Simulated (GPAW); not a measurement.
# The band structure of Cl₂

Cl₂ (space group Cmce, No. 64), with a = 6.290 Å, b = 4.500 Å and c = 8.210 Å. These bands were taken from a PBE calculation by GPAW (a plane-wave cutoff of 450 eV). Dots are the computed points. Zero is the top of the valence band.

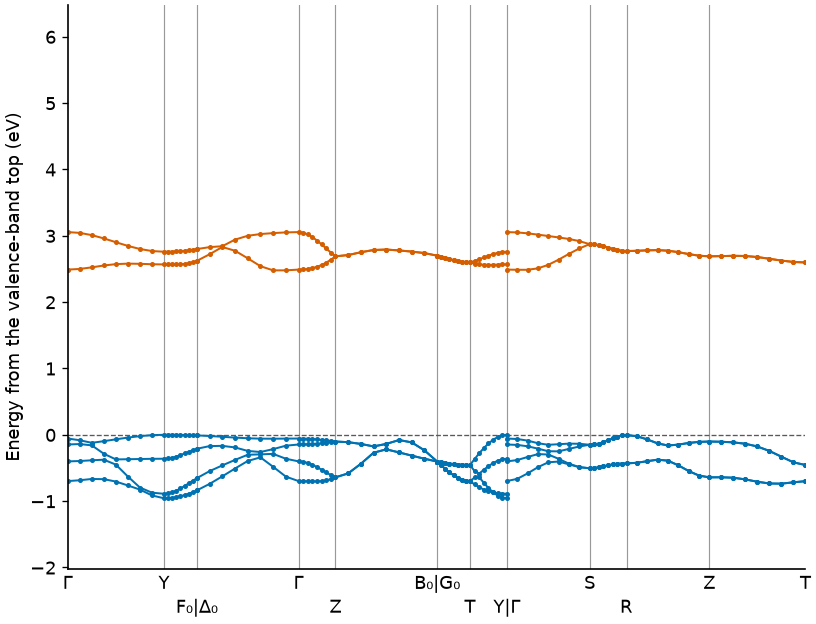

**Where on the path is the highest filled state?** At Y. Another maximum, at R, lies only 4 meV lower.

**Where does the lowest empty state lie?** Between Γ and Δ₀ (about 25 % of the way from Γ). Another minimum, between Γ and S (about 12 % of the way from Γ), lies only 9 meV higher.

**Is the gap on this path direct, and how large is it?** Indirect, 2.48 eV; the smallest vertical gap is 2.54 eV.

Gaps from PBE tend to fall short of measured ones, often by a third or more.

Measured cost of this study's runs, whether or not they are used above (GPAW, PBE, Cl, 4 atoms, cutoff 450 eV), all on 4 MPI ranks of Intel Xeon Platinum 8488C (Sapphire Rapids), shared host:

| run | k-mesh | wall time |
| --- | --- | --- |
| SCF | 6×6×4 | 14 s |
| bands | – | 21 s |

Each time is that of one step. Some steps read the files of earlier runs, which need not all be listed here.
